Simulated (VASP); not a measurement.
# Band-edge properties of TlBr, part 2 of 7

Wanted: where the band edges of TlBr lie, how heavy the carriers are and how strain moves the gap. The start is a computed cell from the Materials Project.

VASP 6.6.1, plane waves and PAW; the level of theory is named at each step.

So far, least gap on mesh and path (eV): step 3 (bands on a dense mesh) 1.93.

## Step 4: Effective masses

Level of this step: LDA; plane waves and PAW (Tl_d, Br) (VASP).

Masses follow from the curvature at each edge; two step lengths test the parabola and the numerical noise.

The input, INCAR:

```
SYSTEM = TlBr
PREC = Accurate
ENCUT = 400
EDIFF = 1E-08
NELM = 100
ISMEAR = 0
SIGMA = 0.02
LREAL = .FALSE.
ALGO = Normal
GGA = CA
NBANDS = 16
LORBIT = 11
LWAVE = .FALSE.
LCHARG = .FALSE.
KPAR = 4
```

The input, POSCAR:

```
TlBr
1.0
    0.0000000000      3.3420420000      3.3420420000
    3.3420420000      0.0000000000      3.3420420000
    3.3420420000      3.3420420000      0.0000000000
Tl Br
1 1
Direct
    0.0000000000      0.0000000000      0.0000000000
    0.5000000000      0.5000000000      0.5000000000
```

The input, KPOINTS:

```
Automatic mesh
0
Gamma
8 8 8
0 0 0
```

The input, KPOINTS_OPT:

```
points round the band edges
26
Reciprocal
  0.5000000000   0.0000000000   0.0000000000 1
  0.5000000000   0.0000000000   0.0000000000 1
  0.5000000000  -0.0042552200  -0.0042552200 1
  0.5000000000   0.0042552200   0.0042552200 1
  0.4957447800   0.0000000000  -0.0042552200 1
  0.5042552200   0.0000000000   0.0042552200 1
  0.4957447800  -0.0042552200   0.0000000000 1
  0.5042552200   0.0042552200   0.0000000000 1
  0.5000000000  -0.0159570751  -0.0159570751 1
  0.5000000000   0.0159570751   0.0159570751 1
  0.4840429249   0.0000000000  -0.0159570751 1
  0.5159570751   0.0000000000   0.0159570751 1
  0.4840429249  -0.0159570751   0.0000000000 1
  0.5159570751   0.0159570751   0.0000000000 1
  0.5000000000  -0.0042552200  -0.0042552200 1
  0.5000000000   0.0042552200   0.0042552200 1
  0.4957447800   0.0000000000  -0.0042552200 1
  0.5042552200   0.0000000000   0.0042552200 1
  0.4957447800  -0.0042552200   0.0000000000 1
  0.5042552200   0.0042552200   0.0000000000 1
  0.5000000000  -0.0159570751  -0.0159570751 1
  0.5000000000   0.0159570751   0.0159570751 1
  0.4840429249   0.0000000000  -0.0159570751 1
  0.5159570751   0.0000000000   0.0159570751 1
  0.4840429249  -0.0159570751   0.0000000000 1
  0.5159570751   0.0159570751   0.0000000000 1
```

The projector-augmented-wave data sets are Tl_d and Br (LDA family, release 64).

On the command line:

```console
mpirun -np 4 vasp_std
```

The log of the run:

```text
[... set-up lines as in an earlier step ...]
 entering main loop
       N       E                     dE             d eps       ncg     rms          rms(c)
[... 11 cycles as in an earlier step ...]
DAV:  12    -0.645167723903E+01   -0.31051E-07   -0.10535E-06  1144   0.760E-03    0.355E-03
DAV:  13    -0.645167726726E+01   -0.28229E-07   -0.16942E-07  1168   0.233E-03    0.584E-04
DAV:  14    -0.645167727047E+01   -0.32082E-08   -0.66005E-09   944   0.441E-04
   1 F= -.64516773E+01 E0= -.64516773E+01  d E =-.543822E-12
 Start KPOINTS_OPT (optional k-point list driver)
k-point batch [1-26\26]
       N       E                     dE             ncg
DAV:   1    -0.710616855952E+03   -0.12946E+05      896
DAV:   2    -0.284999446406E+04   -0.21394E+04     1016
DAV:   3    -0.293327044209E+04   -0.83276E+02      944
DAV:   4    -0.293376128534E+04   -0.49084E+00     1208
DAV:   5    -0.293376594594E+04   -0.46606E-02      992
DAV:   6    -0.293376605571E+04   -0.10977E-03     1184
DAV:   7    -0.293376605900E+04   -0.32832E-05     1104
DAV:   8    -0.293376605910E+04   -0.10795E-06     1224
DAV:   9    -0.293376605911E+04   -0.32937E-08      880
```

Wall time 13 s (4 MPI ranks of AMD EPYC 7R43, shared host); peak memory 0.57 GiB; 50 s of CPU time.

From OUTCAR (step 4):

```text
The static configuration has the point symmetry O_h .

 Found     29 irreducible k-points:

   NELECT =      20.0000    total number of electrons

 E-fermi :   1.2089

 k-point     1 :       0.0000    0.0000    0.0000
  band No.  band energies     occupation
    ...
      6      -8.8519      2.00000
      7      -3.1760      2.00000
      8      -0.4774      2.00000
      9      -0.4774      2.00000
     10      -0.4774      2.00000
     11       7.1464      0.00000
     12       7.1464      0.00000
     13       7.1464      0.00000
     14       9.0863      0.00000
     15       9.0863      0.00000
    ...

 k-point     2 :       0.1250    0.0000    0.0000
  band No.  band energies     occupation
    ...
      6      -8.8502      2.00000
      7      -3.3496      2.00000
      8      -0.4564      2.00000
      9      -0.4564      2.00000
     10      -0.2451      2.00000
     11       6.0769      0.00000
     12       6.6861      0.00000
     13       6.6861      0.00000
     14       8.8579      0.00000
     15       9.3727      0.00000
    ...

  Total       -1.1047585     -1.1047585     -1.1047585      0.0000000      0.0000000     -0.0000000
  in kB      -23.7089443    -23.7089443    -23.7089443      0.0000000      0.0000000     -0.0000000
  external PRESSURE =     -23.7089443 kB  Pullay stress =       0.0000000 kB

 POSITION                                       TOTAL-FORCE (eV/Angst)
 -----------------------------------------------------------------------------------
      0.00000      0.00000      0.00000         0.000000      0.000000     -0.000000
      3.34204      3.34204      3.34204         0.000000      0.000000      0.000000
 -----------------------------------------------------------------------------------
    total drift:                                0.000000     -0.000000     -0.000000

  FREE ENERGIE OF THE ION-ELECTRON SYSTEM (eV)
  ---------------------------------------------------
  free  energy   TOTEN  =        -6.4516772705 eV

  energy  without entropy=       -6.4516772705  energy(sigma->0) =       -6.45167727

[... 9 parts as in an earlier step ...]

[... 5 further parts left out ...]
```

This step gave:

- SCF cycles: 14
- bands: 16
- irreducible k-points: 29
- Fermi energy: 1.209 eV
- pressure: -2.371 GPa

Central differences; holes have negative curvature. Effective masses along the Cartesian axes:

```
edge  band from the gap  direction  step (Å⁻¹)  mass (electron masses)
 VBM                 -1          x       0.008                 -0.3976
 VBM                 -1          y       0.008                 -0.3976
 VBM                 -1          z       0.008                 -0.3976
 VBM                 -1          x        0.03                 -0.3984
 VBM                 -1          y        0.03                 -0.3984
 VBM                 -1          z        0.03                 -0.3984
 CBM                  1          x       0.008                  0.3023
 CBM                  1          y       0.008                  0.3023
 CBM                  1          z       0.008                  0.3023
 CBM                  1          x        0.03                  0.3053
 CBM                  1          y        0.03                  0.3053
 CBM                  1          z        0.03                  0.3053
```

At -2.4 GPa the cell is away from the equilibrium volume of this level: left free, it would shrink.

## Step 5: Bands with spin-orbit coupling

This step: LDA, spin-orbit coupling; plane waves and PAW (Tl_d, Br) (VASP 6.6.1).

Spin-orbit coupling can split and shift the band edges, more so for heavy elements, so the bands are solved again with spinors.

The input, INCAR:

```
SYSTEM = TlBr
PREC = Accurate
ENCUT = 400
EDIFF = 1E-06
NELM = 100
ISMEAR = 0
SIGMA = 0.02
LREAL = .FALSE.
ALGO = Normal
GGA = CA
LNONCOLLINEAR = .TRUE.
MAGMOM = 0 0 0 0 0 0
NBANDS = 32
GGA_COMPAT = .FALSE.
LASPH = .TRUE.
LSORBIT = .TRUE.
LORBIT = 11
LWAVE = .FALSE.
LCHARG = .FALSE.
KPAR = 4
ISIF = 2
```

POSCAR is that of step 4.

KPOINTS is that of step 4.

The input, KPOINTS_OPT:

```
Line mode
16
Line-mode
Reciprocal
  0.00000000   0.00000000   0.00000000 GAMMA
  0.50000000   0.00000000   0.50000000 X

  0.50000000   0.00000000   0.50000000 X
  0.50000000   0.25000000   0.75000000 W

  0.50000000   0.25000000   0.75000000 W
  0.37500000   0.37500000   0.75000000 K

  0.37500000   0.37500000   0.75000000 K
  0.00000000   0.00000000   0.00000000 GAMMA

  0.00000000   0.00000000   0.00000000 GAMMA
  0.50000000   0.50000000   0.50000000 L

  0.50000000   0.50000000   0.50000000 L
  0.62500000   0.25000000   0.62500000 U

  0.62500000   0.25000000   0.62500000 U
  0.50000000   0.25000000   0.75000000 W

  0.50000000   0.25000000   0.75000000 W
  0.50000000   0.50000000   0.50000000 L

  0.50000000   0.50000000   0.50000000 L
  0.37500000   0.37500000   0.75000000 K

  0.62500000   0.25000000   0.62500000 U
  0.50000000   0.00000000   0.50000000 X
```

On the command line:

```console
mpirun -np 4 vasp_ncl
```

The log of the run:

```text
[... set-up lines as in an earlier step ...]
 entering main loop
       N       E                     dE             d eps       ncg     rms          rms(c)
DAV:   1     0.928879449063E+02    0.92888E+02   -0.81273E+03  1936   0.869E+02
DAV:   2    -0.163439641621E+01   -0.94522E+02   -0.91253E+02  2232   0.211E+02
DAV:   3    -0.683493426265E+01   -0.52005E+01   -0.51715E+01  2240   0.420E+01
DAV:   4    -0.688256402257E+01   -0.47630E-01   -0.47623E-01  2168   0.467E+00
DAV:   5    -0.688314653320E+01   -0.58251E-03   -0.58250E-03  2248   0.527E-01    0.317E+00
DAV:   6    -0.669312172096E+01    0.19002E+00   -0.32069E-01  2024   0.287E+00    0.197E+00
DAV:   7    -0.667861090650E+01    0.14511E-01   -0.91024E-02  2152   0.130E+00    0.105E+00
DAV:   8    -0.667771856177E+01    0.89234E-03   -0.63456E-03  2184   0.439E-01    0.571E-01
DAV:   9    -0.667764604492E+01    0.72517E-04   -0.15107E-03  2120   0.273E-01    0.841E-02
DAV:  10    -0.667759268118E+01    0.53364E-04   -0.36149E-04  2088   0.109E-01    0.358E-02
DAV:  11    -0.667762199597E+01   -0.29315E-04   -0.53837E-05  2112   0.372E-02    0.725E-03
DAV:  12    -0.667762243568E+01   -0.43970E-06   -0.61840E-06  2160   0.120E-02
   1 F= -.66776224E+01 E0= -.66776224E+01  d E =-.119303E-21  mag=    -0.0000     0.0000     0.0000
 Start KPOINTS_OPT (optional k-point list driver)
k-point batch [1-29\160]
       N       E                     dE             ncg
DAV:   1    -0.751108109761E+03   -0.11182E+05     1912
DAV:   2    -0.349705974390E+04   -0.27460E+04     2272
DAV:   3    -0.363746241935E+04   -0.14040E+03     2288
DAV:   4    -0.363868961655E+04   -0.12272E+01     2200
DAV:   5    -0.363870627678E+04   -0.16660E-01     2336
DAV:   6    -0.363870670839E+04   -0.43161E-03     2240
DAV:   7    -0.363870672385E+04   -0.15467E-04     2296
DAV:   8    -0.363870672444E+04   -0.59064E-06     1696
[...]
k-point batch [146-160\160]
       N       E                     dE             ncg
DAV:   1     0.623580176756E+04   -0.82262E+04      992
DAV:   2     0.486410961363E+04   -0.13717E+04     1200
DAV:   3     0.479587946746E+04   -0.68230E+02     1192
DAV:   4     0.479535213150E+04   -0.52734E+00     1160
DAV:   5     0.479534452871E+04   -0.76028E-02     1192
DAV:   6     0.479534430542E+04   -0.22330E-03     1176
DAV:   7     0.479534429699E+04   -0.84228E-05     1184
DAV:   8     0.479534429667E+04   -0.32720E-06      880
```

Wall time 2.1 min (4 MPI ranks); peak memory 1.2 GiB; 8.4 min of CPU time.

Parts of OUTCAR (step 5):

```text
   k-points           NKPTS =     29   k-points in BZ     NKDIM =     29   number of bands    NBANDS=     32

   NELECT =      20.0000    total number of electrons

 E-fermi :   1.2568

 k-point     1 :       0.0000    0.0000    0.0000
  band No.  band energies     occupation
    ...
     16      -0.8640      1.00000
     17      -0.3302      1.00000
     18      -0.3302      1.00000
     19      -0.3302      1.00000
     20      -0.3302      1.00000
     21       5.8437      0.00000
     22       5.8437      0.00000
     23       7.7107      0.00000
     24       7.7107      0.00000
     25       7.7107      0.00000
    ...

  Total       -1.1638059     -1.1638059     -1.1638059     -0.0000000     -0.0000000      0.0000000
  in kB      -24.9761454    -24.9761454    -24.9761454     -0.0000000     -0.0000000      0.0000000
  external PRESSURE =     -24.9761454 kB  Pullay stress =       0.0000000 kB

 POSITION                                       TOTAL-FORCE (eV/Angst)
 -----------------------------------------------------------------------------------
      0.00000      0.00000      0.00000         0.000000     -0.000000      0.000000
      3.34204      3.34204      3.34204        -0.000000      0.000000     -0.000000
 -----------------------------------------------------------------------------------
    total drift:                               -0.000000     -0.000000     -0.000000

  FREE ENERGIE OF THE ION-ELECTRON SYSTEM (eV)
  ---------------------------------------------------
  free  energy   TOTEN  =        -6.6776224357 eV

  energy  without entropy=       -6.6776224357  energy(sigma->0) =       -6.67762244

 Spin-Orbit-Coupling matrix elements
 Ion:    1  E_soc:     -0.3944367
 Ion:    2  E_soc:     -0.0652100

 magnetization (x)
# of ion       s       p       d       tot
------------------------------------------
    1       -0.000   0.000  -0.000  -0.000
    2        0.000   0.000   0.000   0.000
--------------------------------------------------
tot         -0.000   0.000   0.000  -0.000

 magnetization (y)
# of ion       s       p       d       tot
------------------------------------------
    1        0.000  -0.000   0.000   0.000
    2        0.000   0.000   0.000   0.000
--------------------------------------------------
tot          0.000   0.000   0.000   0.000

 magnetization (z)
# of ion       s       p       d       tot
------------------------------------------
    1       -0.000   0.000   0.000  -0.000
    2        0.000   0.000   0.000   0.000
--------------------------------------------------
tot         -0.000   0.000   0.000  -0.000

[... 7 parts as in an earlier step ...]

[... 9 further parts left out ...]
```

LASPH is switched on together with spin-orbit coupling, so the change from the scalar run holds both. VASP adds spin-orbit coupling inside the spheres on scalar-relativistic partial waves, which describe the 6p1/2 states imperfectly, so such gaps can be off by a tenth of an eV or more.

This step gave:

```
SCF cycles                        : 12
bands                             : 32
free energy (TOTEN)               : -6.678 eV
Fermi energy                      : 1.257 eV
pressure                          : -2.498 GPa
least gap on mesh and path        : 1.746 eV
least direct gap on mesh and path : 1.746 eV
```

The spin moment in the PAW sphere vanishes on all atoms.

On-site spin-orbit energy by atom:

```
atom  on-site spin-orbit energy (eV)
 Tl1                          -0.394
 Br2                          -0.065
```

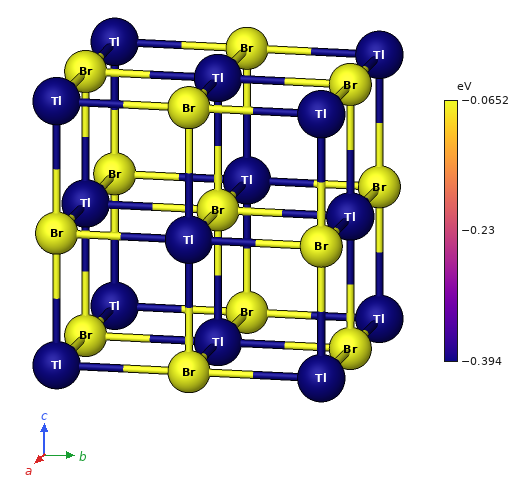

Atoms coloured by on-site spin-orbit energy. Some periodic images of atoms are drawn too.

The electronic bands at the labelled points (eV, zero at the valence-band top; v1 is the highest filled band, c1 the lowest empty one):

```
    point     v4     v3     v2     v1    c1    c2    c3    c4
        Γ  -1.46  -1.46  -1.46  -1.46  4.72  4.72  6.58  6.58
        X  -2.36  -2.36  -2.01  -2.01  4.65  4.65  5.48  5.48
        W  -2.58  -2.58  -0.84  -0.84  3.43  3.43  4.82  4.82
        K  -1.96  -1.96  -1.35  -1.35  3.67  3.67  4.76  4.76
        Γ  -1.46  -1.46  -1.46  -1.46  4.72  4.72  6.58  6.58
        L  -1.32  -1.32   0.00   0.00  1.75  1.75  3.59  3.59
        U  -1.96  -1.96  -1.35  -1.35  3.67  3.67  4.76  4.76
        W  -2.58  -2.58  -0.84  -0.84  3.43  3.43  4.82  4.82
        L  -1.32  -1.32   0.00   0.00  1.75  1.75  3.59  3.59
        K  -1.96  -1.96  -1.35  -1.35  3.67  3.67  4.76  4.76
jump to U  -1.96  -1.96  -1.35  -1.35  3.67  3.67  4.76  4.76
        X  -2.36  -2.36  -2.01  -2.01  4.65  4.65  5.48  5.48
```

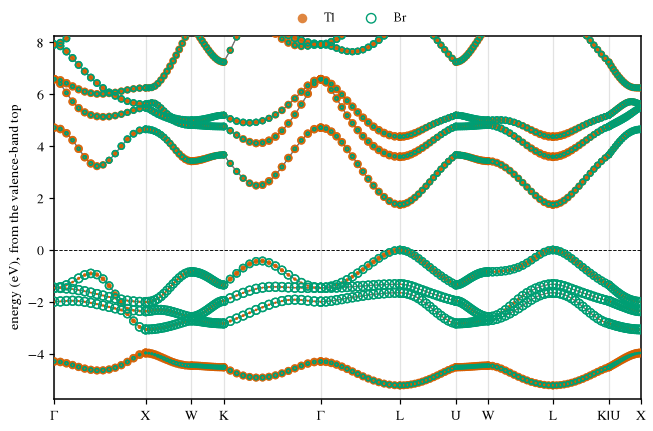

Electronic bands along the path; dots are coloured as in the legend, and their area grows with the weight.

[end of part 2 of 7]

[Lines on the potential files, build, host, timing and source positions are cut from VASP's logs without a mark.]

[Logs are printed without paths, hosts, clocks, repeated set-up lines and the standing remarks that a program may print on its own settings, such as how far it seeks lower states.]

[Hosts, paths, dates, database ids (printed as entryN), source tags and the programs' standing remarks are cut or masked in the printed files.]

[In band tables of VASP the shares of atoms and orbitals are scaled to a sum of 1 inside the atoms' spheres.]
